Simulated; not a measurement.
Run report: Sn3H, single-point calculation

System: Sn3H (slab, 4 atoms in the cell).
Method: DFT, PBEsol, plane waves, PAW, no spin polarisation.

The structure derives from an entry of the Crystallography Open Database.

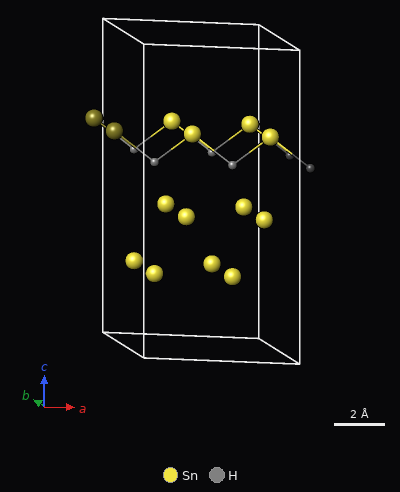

Figure 1. The structure (ball-and-stick view of the 2 × 2 repeat of the cell, with the vacuum cut short, seen slightly off an axis; neighbours outside the cell are drawn fainter).

The input
```yaml
crystal:
  lattice:
    - [3.2346532702, 0.0, 0.0]
    - [-1.6173266351, 3.0060423329, 0.0]
    - [0.0, 0.0, 24.4531643528]
  atoms:
    - { symbol: Sn, position: [0.2894711544, 0.5789423088, 0.3476032745] }
    - { symbol: Sn, position: [0.5939654248, 0.1879308496, 0.4520761462] }
    - { symbol: Sn, position: [0.7578589475, 0.5157178949, 0.5837117368] }
    - { symbol: H, position: [0.2876165609, 0.5752331217, 0.5333659585] }
  symmetry: { detect: false }
basis:
  ecutwfc: 420
kpoints:
  mp_grid: { grid: [10, 10, 1] }
hamiltonian:
  xc: pbesol
scf:
  occupations: { method: gaussian, width: 0.1 }
  initial_density: { chi_scale: 0.1 }
output:
  forces: true
  eigenvalues: true
efield:
  axis: 3
  dipole_correction: true
  ramp_width: 0.04
```

Hardware: 1 thread of AMD EPYC (Zen 3), 189 GiB of memory available, shared host.

Run as:
```bash
dft run input.yaml --threads 1 --pin off --max-ram 2560MiB --backend cpu --events-out ev --progress --plain --runs-dir out
```

The program's output
```
Engine: dft, x86_64-unknown-linux-gnu
Pseudopotentials: kind: paw
Pseudopotential: Sn, paw, valence charge 14, recommended cutoff 420 eV (normal), Sn.paw
Pseudopotential: H, paw, valence charge 1, recommended cutoff 420 eV (normal), H.paw
Functional definition: PBEsol
  exchange = pbesol_x
  correlation = pbesol_c
Crystal: 4 atoms, lattice volume = 237.770 Å³
Basis set: ecut = 420 eV, 4695 PW (Γ), exchange–correlation on 48×48×360 points (8 copies of the dense FFT grid, shifted against one another)
Bands: 26, of which v1, the nominal top of the filled ones, is band 22 counted from 1 (21 counted from 0)
Symmetry: 1 space group operations
k-points: 52 of 100 (time reversal used)
Non-local potential: Sn, projectors of the file, l = 0: 2, l = 1: 2, l = 2: 2, l = 3: 2
Non-local potential: H, projectors of the file, l = 0: 2, l = 1: 1
PAW form: soft (Blöchl's): semilocal exchange-correlation on the pseudo side does not see the compensation charge
PAW frozen core: Sn, regenerated for the run's functional, and the local potential with it (the file was generated under x = pbe(κ = 0.804, μ = 0.2195149727645171), c = pbe(β = 0.06672455060314922))
PAW one-centre angular grid: Sn, 590 points (default); XC on 64 Gauss nodes
PAW one-centre angular grid: H, 110 points (default); XC on 64 Gauss nodes
Initial density: superposition of atomic densities (chi_scale 0.1, normalization cell, long waves kept (reshape's long-wave potential 0.16 eV rms))
Initial wavefunctions: pseudopotential atomic-orbital guess
Functional: x = pbesol(κ = 0.804, μ = 0.12345679012345678), c = pbesol(β = 0.046)
SCF iter   1: F=—  HF=-17864.037580 eV  |F-HF|=—  |Δ(HF+E_count)|=         —  Δρ=1.51e-2  dr2=2.23e0  ethr=3.10e-3  p=-0.034 e·Å  D=-2.58e-2 V/Å  ΔV_dip=0.63 eV  dr2_dipole=5.25e-1  V_vac-E_F(+/−)=5.56/4.92 eV  ⟨swp⟩=9.1  Hψ=7214  notcnv=0
efield: sawtooth ramp at fractional position 0.9457 (placed from the atoms, in the widest stretch of the axis that holds none; the zero of the levels goes with the place), width 0.0400; the density the first Hamiltonian is built on has a dipole p = -0.034 e·Å; the dipole correction subtracts the counter field D = -2.58e-2 V/Å, which shifts the + side's vacuum level by +0.63 eV against the − side's; the planar-averaged density in the ramp window peaks in size at 8.2e-7 e/Å³
preconditioner: auto → LDOS  [metal: Δε(μ)=0.064 eV  Ē_g=18.385 eV  σ=0.100 eV  W_gap=0.35  n_scr=14 (ndim 8)  ℏωp=15.8 eV  f_vac=0.583  D(μ)=1.30/eV (n_scr^D=6)  β→1.0]
SCF iter   2: F=—  HF=-17863.756861 eV  |F-HF|=—  |Δ(HF+E_count)|=   2.81e-1  Δρ=8.20e-3  dr2=4.21e-1  ethr=3.10e-3  p=0.033 e·Å  D=2.48e-2 V/Å  ΔV_dip=-0.61 eV  dr2_dipole=5.51e-2  V_vac-E_F(+/−)=3.51/4.12 eV  ⟨swp⟩=4.1  Hψ=3287  notcnv=0  defer=22
SCF iter   3: F=—  HF=-17863.681116 eV  |F-HF|=—  |Δ(HF+E_count)|=   7.57e-2  Δρ=2.08e-3  dr2=2.69e-2  ethr=9.79e-4  p=0.008 e·Å  D=6.10e-3 V/Å  ΔV_dip=-0.15 eV  dr2_dipole=1.14e-3  V_vac-E_F(+/−)=4.11/4.26 eV  ⟨swp⟩=3.0  Hψ=2975  notcnv=0  defer=26
SCF iter   4: F=—  HF=-17863.674930 eV  |F-HF|=—  |Δ(HF+E_count)|=   6.19e-3  Δρ=4.39e-4  dr2=8.19e-4  ethr=6.27e-5  p=0.008 e·Å  D=5.96e-3 V/Å  ΔV_dip=-0.15 eV  dr2_dipole=1.35e-4  V_vac-E_F(+/−)=4.01/4.16 eV  ⟨swp⟩=2.0  Hψ=2644  notcnv=0  defer=26
SCF iter   5: F=—  HF=-17863.674874 eV  |F-HF|=—  |Δ(HF+E_count)|=   5.64e-5  Δρ=1.44e-4  dr2=5.14e-5  ethr=1.91e-6  p=0.009 e·Å  D=6.73e-3 V/Å  ΔV_dip=-0.16 eV  dr2_dipole=9.91e-7  V_vac-E_F(+/−)=3.99/4.16 eV  ⟨swp⟩=2.0  Hψ=2444  notcnv=0  defer=26
SCF iter   6: F=—  HF=-17863.674921 eV  |F-HF|=—  |Δ(HF+E_count)|=   4.68e-5  Δρ=3.70e-5  dr2=3.86e-6  ethr=1.20e-7  p=0.009 e·Å  D=6.54e-3 V/Å  ΔV_dip=-0.16 eV  dr2_dipole=6.51e-8  V_vac-E_F(+/−)=3.99/4.15 eV  ⟨swp⟩=2.0  Hψ=2469  notcnv=0  defer=26
SCF iter   7: F=—  HF=-17863.674923 eV  |F-HF|=—  |Δ(HF+E_count)|=   2.33e-6  Δρ=1.32e-5  dr2=6.96e-7  ethr=8.98e-9  p=0.009 e·Å  D=6.57e-3 V/Å  ΔV_dip=-0.16 eV  dr2_dipole=4.96e-9  V_vac-E_F(+/−)=3.98/4.15 eV  ⟨swp⟩=2.0  Hψ=2449  notcnv=0  defer=26
SCF iter   8: F=-17863.674923 eV  HF=-17863.674923 eV  |F-HF|=4.08e-8  |Δ(HF+E_count)|=   1.73e-7  Δρ=4.48e-6  dr2=5.83e-8  ethr=2.33e-10  p=0.009 e·Å  D=6.55e-3 V/Å  ΔV_dip=-0.16 eV  dr2_dipole=3.78e-11  V_vac-E_F(+/−)=3.99/4.15 eV  ⟨swp⟩=7.7  Hψ=7472  notcnv=0
SCF 1 converged in 8 iterations: F = -17863.674923 eV  dr2 = 5.83e-8
  greatest PAW one-centre occupation: 0.992 electrons in one spin orbital (limit 2), on the Sn atom at site 2 (counted from 0), in its partial waves of l = 2
```

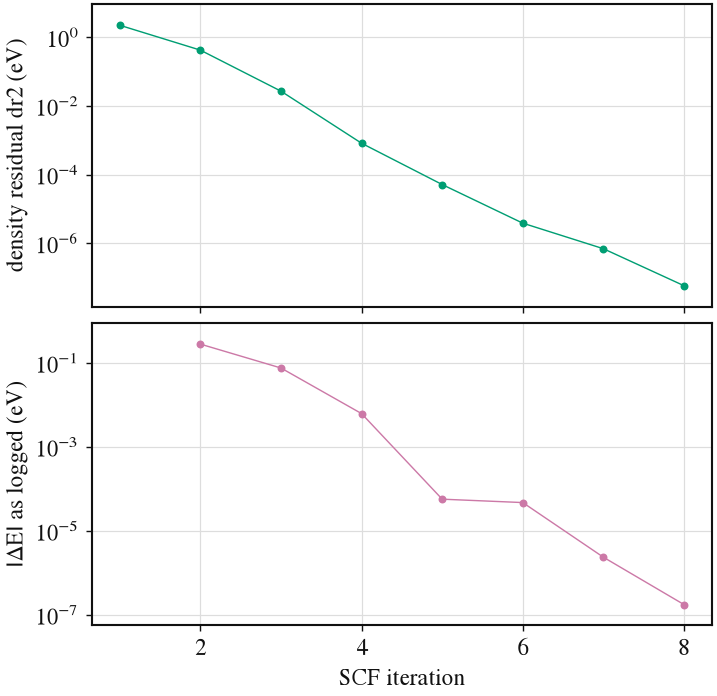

Figure 2. Convergence of the self-consistent field: density residual dr2 and size of the energy change against the SCF iteration. The residual falls at every step.

```
SCF converged after 8 iterations
Free energy (F): -17863.674923 eV
Harris-Foulkes:  -17863.674923 eV  (|F-HF|=4.08e-8)
Internal energy: -17863.669245 eV  (E = F + TS)
E sigma→0 (E₀):  -17863.672084 eV
Entropy (-TS):   -0.005678 eV (-1.419 meV/atom)
Fermi energy:    1.109101 eV
Dipole field:    D = 0.006546 V/Å  (p = 0.008601 e·Å, saw-weighted, corrected)
Work function:   Φ+ = 3.9852 eV   Φ− = 4.1453 eV
Levels:          The Fermi level and band energies are counted from a zero that moves with the ramp; work functions are not
--- Per-component energies (eV) ---
  E_band       = -654.868943
  E_kinetic    = 571.594365
  E_local      = -33285.891143  (includes V_loc(G=0)·N_el)
  E_nonlocal   = -91.385271
  E_hartree    = 16754.598292
  E_xc         = -1146.906025
  E_vxc        = -302.102952  (∫ρ·V_xc dr)
  E_paw        = -12190.573299  (= ΣΔE_a)
  E_vpaw       = -1056.298590  (= ΣTr[D̂ρ^β])
  E_aug_tail   = -0.001019  (compensation charges beyond the density's cutoff)
  E_efield     = 0.000028  (sawtooth field / dipole correction)
  E_vefield    = 0.019653  (∫n·V_field dr)
  E_ewald      = 11524.040307
  E_core_change = 0.854519  (= ΣΔE_core)
  E_smearing   = -0.005678  (= −TS)
  E_closure    = 0.000000  (closes the sum)
  Σ components = -17863.674923   (vs F -17863.674923, Δ=0.00e0)
--- Forces (eV/Å), atoms counted from 1 ---
  atom   1  Sn     0.00000001     0.00245329    -0.00212512
  atom   2  Sn     0.00000000    -0.00490324     0.00219041
  atom   3  Sn     0.00000001     0.00761965    -0.00416384
  atom   4  H     -0.00000003    -0.00517147     0.00407395
  max |Σ_I F_I| component: 2.46e-5 eV/Å
--- Band table (eV; the first three rows and the last of 52) ---
  k-point 0: bands = ["-20.5215", "-20.4521", "-20.4175", "-20.3665", "-20.3653", "-20.3581", "-20.3463", "-20.3219", "-20.3011", "-20.2924", "-20.2758", "-20.2651", "-20.2064", "-20.1670", "-20.1583", "-10.0539", "-9.1447", "-6.8413", "-3.2338", "-0.4981", "3.3448", "4.4635", "5.3420", "5.4596", "6.1870", "6.4688"]
  k-point 1: bands = ["-20.5253", "-20.4429", "-20.4071", "-20.3728", "-20.3676", "-20.3615", "-20.3486", "-20.3161", "-20.2923", "-20.2839", "-20.2670", "-20.2651", "-20.2077", "-20.1647", "-20.1645", "-9.8861", "-8.9796", "-6.6807", "-3.0788", "-0.3679", "3.4591", "4.2294", "4.7430", "5.2246", "5.6350", "5.7881"]
  k-point 2: bands = ["-20.5352", "-20.4212", "-20.3865", "-20.3801", "-20.3749", "-20.3703", "-20.3512", "-20.3119", "-20.2741", "-20.2738", "-20.2485", "-20.2457", "-20.2030", "-20.1758", "-20.1602", "-9.3860", "-8.4881", "-6.2035", "-2.6391", "-0.0800", "1.9344", "2.6404", "4.0063", "4.5869", "5.1836", "5.9220"]
  k-point 51: bands = ["-20.4944", "-20.4763", "-20.3995", "-20.3707", "-20.3530", "-20.3390", "-20.3277", "-20.3003", "-20.2941", "-20.2811", "-20.1872", "-20.1777", "-20.1688", "-20.1441", "-20.1132", "-5.7262", "-4.8512", "-4.7032", "-3.9940", "-2.0948", "-1.3753", "1.2162", "1.9037", "2.9480", "3.3378", "4.6476"]
```

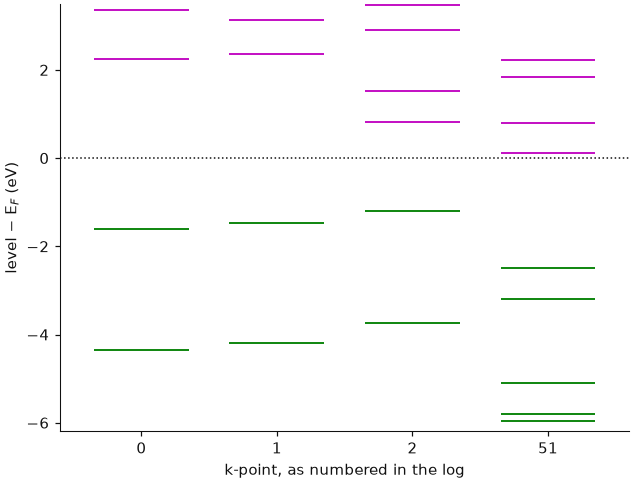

Figure 3. Kohn–Sham levels near the Fermi level (dotted) at the few k-points that the log prints; levels within 0.02 eV of each other stand side by side. The system is metallic on the full mesh.

Key numbers

```csv
quantity,value
outcome,converged
electrons treated,43
free energy,−17863.6749 eV
Fermi energy,1.109 eV
gap on the k-point mesh,none (metallic)
largest force (length of the vector),0.009 eV/Å
wall time,44 s
peak memory,0.55 GiB
```

Settings chosen away from the usual ones: crystal.symmetry set to {"detect": false}; scf.initial_density.chi_scale set to 0.1.
